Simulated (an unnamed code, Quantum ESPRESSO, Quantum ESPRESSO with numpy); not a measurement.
# Quantum ESPRESSO and the unnamed code on the carriers of KF (Carobbiite), part 2 of 4

Wanted: the same band-edge quantities of KF (Carobbiite) from two programs at one cell.

Quantum ESPRESSO 7.5 and the unnamed code; DFT PBE, scalar-relativistic, plane waves, PseudoDojo stringent norm-conserving pseudopotentials (the session's first sound run).

So far. Step 2 (Ground state, Quantum ESPRESSO): At this level the gap is 5.99 eV on the k-mesh of the self-consistent run, which can miss the band edges.

## (4) Effective masses, Quantum ESPRESSO

Central differences along 13 directions give the curvature at each extremum. Two step lengths are used, which the caption names.

File bands.in:

```
&control
  verbosity = 'high'
   calculation = 'bands'
   prefix = 'x'
   outdir = './tmp'
   pseudo_dir = './pseudo'
/
&system
  nbnd = 16
   ibrav = 0
   nat = 2
   ntyp = 2
   ecutwfc = 84.0
   occupations = 'fixed'
/
&electrons
  diago_full_acc = .true.
  diago_thr_init = 1.0d-9
   conv_thr = 1.0d-12
   mixing_beta = 0.7
   electron_maxstep = 100
/
ATOMIC_SPECIES
 K      39.0983  K.upf
 F      18.9984  F.upf
CELL_PARAMETERS angstrom
     0.000000000    2.707274737    2.707274737
     2.707274737    0.000000000    2.707274737
     2.707274737    2.707274737    0.000000000
ATOMIC_POSITIONS crystal
 K      0.000000000   0.000000000   0.000000000
 F      0.500000000   0.500000000   0.500000000
K_POINTS crystal
 159
   0.000000000  0.000000000  0.000000000 1
   0.000000000  0.003447009  0.003447009 1
   0.003447009  0.000000000  0.003447009 1
   0.003447009  0.003447009  0.000000000 1
   0.002437404  0.002437404  0.004874807 1
  -0.002437404  0.002437404  0.000000000 1
   0.002437404  0.004874807  0.002437404 1
  -0.002437404  0.000000000  0.002437404 1
      [... 151 more points cut here ...]
```

On the command line:

```bash
> OMP_NUM_THREADS=1 mpirun -n 4 pw.x -nk 4 -in bands.in > bands.out
```

Log:

```text
[banner, memory and clock lines left out]
Program PWSCF v.7.5

     Atomic positions and unit cell read from directory:
     ./tmp/x.save/

     Message from routine setup:
     using ibrav=0 with symmetry is DISCOURAGED, use correct ibrav instead

     G-vector sticks info

     bravais-lattice index     =            0
     lattice parameter (alat)  =       7.2351  a.u.
     unit-cell volume          =     267.8080 (a.u.)^3
     number of atoms/cell      =            2
     number of atomic types    =            2
     number of electrons       =        16.00
     number of Kohn-Sham states=           16
     kinetic-energy cutoff     =      84.0000  Ry
     charge density cutoff     =     336.0000  Ry
     Exchange-correlation= PBE
                           (   1   4   3   4   0   0   0)

     celldm(1)=   7.235128  celldm(2)=   0.000000  celldm(3)=   0.000000
     celldm(4)=   0.000000  celldm(5)=   0.000000  celldm(6)=   0.000000

     crystal axes: (cart. coord. in units of alat)
               a(1) = (   0.000000   0.707107   0.707107 )
               a(2) = (   0.707107   0.000000   0.707107 )
               a(3) = (   0.707107   0.707107   0.000000 )

     reciprocal axes: (cart. coord. in units 2 pi/alat)
               b(1) = ( -0.707107  0.707107  0.707107 )
               b(2) = (  0.707107 -0.707107  0.707107 )
               b(3) = (  0.707107  0.707107 -0.707107 )

     PseudoPot. # 1 for K  read from file:
     ./pseudo/K.upf
     Pseudo is Norm-conserving + core correction, Zval =  9.0
     Using radial grid of 2222 points,  6 beta functions with:
                l(1) =   0
                l(2) =   0
                l(3) =   1
                l(4) =   1
                l(5) =   2
                l(6) =   2

     PseudoPot. # 2 for F  read from file:
     ./pseudo/F.upf
     Pseudo is Norm-conserving + core correction, Zval =  7.0
     Using radial grid of  832 points,  5 beta functions with:
                l(1) =   0
                l(2) =   0
                l(3) =   1
                l(4) =   1
                l(5) =   2

     atomic species   valence    mass     pseudopotential
     K                 9.00    39.09830     K ( 1.00)
     F                 7.00    18.99840     F ( 1.00)

     48 Sym. Ops., with inversion, found

   Cartesian axes

     site n.     atom                  positions (alat units)
         1        K      tau(   1) = (   0.0000000   0.0000000   0.0000000  )
         2        F      tau(   2) = (   0.7071068   0.7071068   0.7071068  )

   Crystallographic axes

     site n.     atom                  positions (cryst. coord.)
         1        K      tau(   1) = (  0.0000000  0.0000000  0.0000000  )
         2        F      tau(   2) = (  0.5000000  0.5000000  0.5000000  )

     number of k points=   159
                       cart. coord. in units 2pi/alat
        k(    1) = (   0.0000000   0.0000000   0.0000000), wk =   0.0125786
        k(    2) = (   0.0048748   0.0000000  -0.0000000), wk =   0.0125786
        k(    3) = (   0.0000000   0.0048748  -0.0000000), wk =   0.0125786
        k(    4) = (  -0.0000000   0.0000000   0.0048748), wk =   0.0125786
        k(    5) = (   0.0034470   0.0034470   0.0000000), wk =   0.0125786
        k(    6) = (   0.0034470  -0.0034470  -0.0000000), wk =   0.0125786
        [...]

                       cryst. coord.
        k(    1) = (   0.0000000   0.0000000   0.0000000), wk =   0.0125786
        k(    2) = (   0.0000000   0.0034470   0.0034470), wk =   0.0125786
        k(    3) = (   0.0034470   0.0000000   0.0034470), wk =   0.0125786
        k(    4) = (   0.0034470   0.0034470   0.0000000), wk =   0.0125786
        k(    5) = (   0.0024374   0.0024374   0.0048748), wk =   0.0125786
        k(    6) = (  -0.0024374   0.0024374  -0.0000000), wk =   0.0125786
        [...]

     Dense  grid:    27941 G-vectors     FFT dimensions: (  45,  45,  45)

     The potential is recalculated from file :
     ./tmp/x.save/charge-density

     Starting wfcs are    9 randomized atomic wfcs +    7 random wfcs

     Band Structure Calculation
     Davidson diagonalization with overlap

     Computing kpt #:     1  of    40 on this pool

     Computing kpt #:     2  of    40 on this pool

     Computing kpt #:     3  of    40 on this pool

     Computing kpt #:     4  of    40 on this pool

     Computing kpt #:     5  of    40 on this pool

     Computing kpt #:     6  of    40 on this pool
     c_bands:  1 eigenvalues not converged

     Computing kpt #:     7  of    40 on this pool

     Computing kpt #:     8  of    40 on this pool

     Computing kpt #:     9  of    40 on this pool

     Computing kpt #:    10  of    40 on this pool
     c_bands:  1 eigenvalues not converged

     Computing kpt #:    11  of    40 on this pool

     Computing kpt #:    12  of    40 on this pool

     Computing kpt #:    13  of    40 on this pool

     Computing kpt #:    14  of    40 on this pool

     Computing kpt #:    15  of    40 on this pool

     Computing kpt #:    16  of    40 on this pool

[...]
c_bands:  1 eigenvalues not converged

[...]
c_bands:  1 eigenvalues not converged

[...]
c_bands:  1 eigenvalues not converged

[...]
Computing kpt #:    33  of    40 on this pool

     Computing kpt #:    34  of    40 on this pool

     Computing kpt #:    35  of    40 on this pool

     Computing kpt #:    36  of    40 on this pool

     Computing kpt #:    37  of    40 on this pool

     Computing kpt #:    38  of    40 on this pool

     Computing kpt #:    39  of    40 on this pool

     Computing kpt #:    40  of    40 on this pool

     ethr =  1.00E-09,  avg # of iterations = 62.3

     End of band structure calculation

          k = 0.0000 0.0000 0.0000 (  3479 PWs)   bands (ev):

   -24.9606 -17.3097  -8.2374  -8.2374  -8.2374   1.2685   1.2685   1.2685
     7.2625  11.8475  11.8475  11.8475  13.4248  13.4248  17.9082  24.9609

          k = 0.0049 0.0000-0.0000 (  3479 PWs)   bands (ev):

   -24.9606 -17.3097  -8.2374  -8.2374  -8.2374   1.2683   1.2685   1.2685
     7.2630  11.8470  11.8478  11.8478  13.4249  13.4250  17.9089  24.9536

          k = 0.0000 0.0049-0.0000 (  3479 PWs)   bands (ev):

   -24.9606 -17.3097  -8.2374  -8.2374  -8.2374   1.2683   1.2685   1.2685
     7.2630  11.8470  11.8478  11.8478  13.4249  13.4250  17.9089  24.9536

          k =-0.0000 0.0000 0.0049 (  3479 PWs)   bands (ev):

   -24.9606 -17.3097  -8.2374  -8.2374  -8.2374   1.2683   1.2685   1.2685
     7.2630  11.8470  11.8478  11.8478  13.4249  13.4250  17.9089  24.9536

     [... levels at further points cut ...]
          k =-0.6790-0.0281-0.0281 (  3472 PWs)   bands (ev):

   -24.8650 -17.3196  -8.7211  -8.4229  -8.4205   1.0392   1.1972   1.2016
     9.4899  11.3673  12.7436  14.5712  15.0824  15.1490  16.6083  18.3079

     XML data file, pseudopotentials, collected wavefunctions
```

Numbers from this step:

```
gap                             : 5.994 eV
least direct gap at the extrema : 5.994 eV
```

Principal masses from central differences at 0.008 and 0.03 1/Å; none where several bands meet, where no mass tensor could be fitted or where the gap at the point is too small for a parabola; 0.04 and 0.08 1/Å away from Γ, extrapolated to zero step, since the plane-wave count jumps with k. Band extrema:

| band | point | k1 | k2 | k3 | valleys in the zone | degeneracy | E - E_VBM (eV) | direct gap there (eV) | m1 (m_e) | m2 (m_e) | m3 (m_e) | DOS mass of one valley (m_e) | conductivity mass (m_e) | non-parabolicity (1/eV) |
| --- | --- | --- | --- | --- | --- | --- | --- | --- | --- | --- | --- | --- | --- | --- |
| conduction | Γ | 0 | 0 | 0 | 1 | 1 | 5.994 | 5.994 | 0.552 | 0.552 | 0.552 | 0.552 | 0.552 | - |
| valence | Γ | 0 | 0 | 0 | 1 | 3 | 0 | 5.994 | - | - | - | - | - | - |
| valence | X | 0 | -0.5 | -0.5 | 3 | 2 | -0.0631 | 8.257 | - | - | - | - | - | - |

Cartesian directions of the cell. Directional masses, by row:

```
      band  point  branch from the edge  offset from the edge (eV)  m along 100 (m_e)  m along 010 (m_e)  m along 001 (m_e)  m along 110 (m_e)  m along 101 (m_e)  m along 011 (m_e)  m along 111 (m_e)
conduction      Γ                     1                          0              0.552              0.552              0.552              0.552              0.552              0.552              0.552
   valence      Γ                     1                          0               15.2               15.2               15.2               15.2               15.2               15.2               4.78
   valence      Γ                     2                          0               15.2               15.2               15.2               3.56               3.56               3.56               4.78
   valence      Γ                     3                          0               1.13               1.13               1.13               1.49               1.49               1.49               1.67
   valence      X                     1                          0                  -               7.32               7.32               14.5               14.5               4.23               6.33
   valence      X                     2                          0                  -               1.64               1.64               3.26               3.26               1.95               2.93
```

The refined gap is 5.994 eV, within a few meV of the value on the ground-state mesh. The valence top is threefold here, which spin–orbit coupling would split.

## (5) Transport from the interpolated bands, Quantum ESPRESSO

Boltzmann transport with one relaxation time: doping only moves the chemical potential, and τ drops out of the Seebeck and Hall coefficients.

This step: DFT PBE, scalar-relativistic, plane waves, PseudoDojo stringent norm-conserving pseudopotentials (Quantum ESPRESSO with numpy post-processing).

Numbers from this step:

* hole density-of-states mass at 300 K: 19.7 m_e, all valleys
* electron density-of-states mass at 300 K: 0.556 m_e, all valleys; rough where light
* gap used: 5.994 eV

Mean of the diagonal. Seebeck coefficient against n-type doping:

```
n-type doping (cm^-3)  300 K (μV/K)  600 K (μV/K)  900 K (μV/K)
               1.0e17          -615          -706          -759
               1.0e18          -418          -508          -561
               3.0e18          -324          -414          -466
               1.0e19          -226          -312          -364
               3.0e19          -144          -222          -272
               1.0e20         -75.2          -134          -178
               3.0e20         -37.8         -73.7          -105
               1.0e21         -17.5           -35         -52.2
```

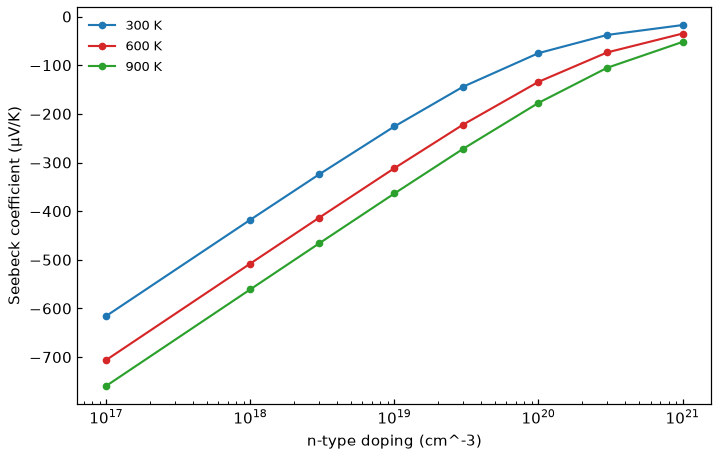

Seebeck coefficient against n-type doping.

Mean of the diagonal. Table of Seebeck coefficient by p-type doping:

| p-type doping (cm^-3) | 300 K (μV/K) | 600 K (μV/K) | 900 K (μV/K) |
| --- | --- | --- | --- |
| 1.0e17 | 1091 | 1162 | 1188 |
| 1.0e18 | 893 | 963 | 989 |
| 3.0e18 | 798 | 868 | 894 |
| 1.0e19 | 694 | 765 | 791 |
| 3.0e19 | 600 | 670 | 696 |
| 1.0e20 | 496 | 566 | 592 |
| 3.0e20 | 403 | 472 | 498 |
| 1.0e21 | 302 | 368 | 394 |

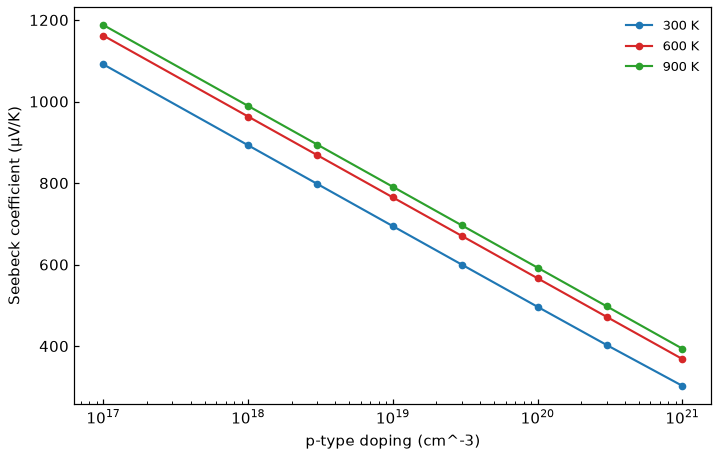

Seebeck coefficient, plotted against p-type doping.

Settings: bands on 22×22×22 points, 2036 star functions (5 a point), sums on 120×120×120; no shift of the gap.

## (6) Deformation potentials, Quantum ESPRESSO

Levels of different cells share no zero. Differences between bands need none; single edges are taken against the potential at the nuclei and a deep semicore band.

This step gave:

```yaml
bulk_modulus: 29.3 GPa
conduction_volume_potential: -1.767 eV, from the deepest semicore band
valence_volume_potential: 3.283 eV, from the deepest semicore band
c11: 59.4 GPa
c12: 14.2 GPa
c44: 13.7 GPa
shear_deformation_potential_b: -0.41 eV (Bir-Pikus, valence band at Γ)
shear_deformation_potential_d: -0.578 eV (Bir-Pikus, valence band at Γ)
effective_acoustic_potentials: 1.77, 3.43 eV, electrons and holes, as the scattering model takes them: the volume part, with a shear part where a uniaxial potential or b and d were obtained; below cubic symmetry the r.m.s. over the strain directions that were run, each counted once
volume_deformation_potential_of_the_gap: -5.05 eV, dE_gap/dlnV
pressure_coefficient_of_the_gap: 172.5 meV/GPa
```

Central differences at +-0.01; hydro per unit volume strain; trig: xy = yz = xz; mean over a degenerate set; potential at the nuclei: smooth potential under a Gaussian of 0.2 Å, mean over atoms; neither reference gives absolute potentials. Deformation, by row:

```
strain        band  point  kx (Å⁻¹)  ky (Å⁻¹)  kz (Å⁻¹)  dE/d(strain), from the electrostatic potential at the nuclei (eV)  the same from the deepest semicore band (eV)  lowest branch less the mean (eV)  highest branch less the mean (eV)
 hydro  conduction      Γ         0         0         0                                                              -3.15                                        -1.767                                 -                                  -
 hydro     valence      Γ         0         0         0                                                                1.9                                         3.283                                 0                                  0
    zz  conduction      Γ         0         0         0                                                             -3.145                                        -1.762                                 -                                  -
    zz     valence      Γ         0         0         0                                                              1.902                                         3.285                            -0.819                               0.41
  trig  conduction      Γ         0         0         0                                                             -0.006                                        -0.003                                 -                                  -
  trig     valence      Γ         0         0         0                                                              0.008                                         0.011                            -2.003                              1.002
```

One per cent more volume, by uniform scaling, moves the gap of 5.99 eV by -50 meV.

[end of part 2 of 4]

[Launcher and loader lines and one remark on files are left out of these logs.]

[Logs are printed without paths, hosts, clocks, repeated set-up lines and the standing remarks that a program may print on its own settings, such as how far it seeks lower states.]

[Hosts, paths, dates, database ids (printed as entryN), source tags and the programs' standing remarks are cut or masked in the printed files.]
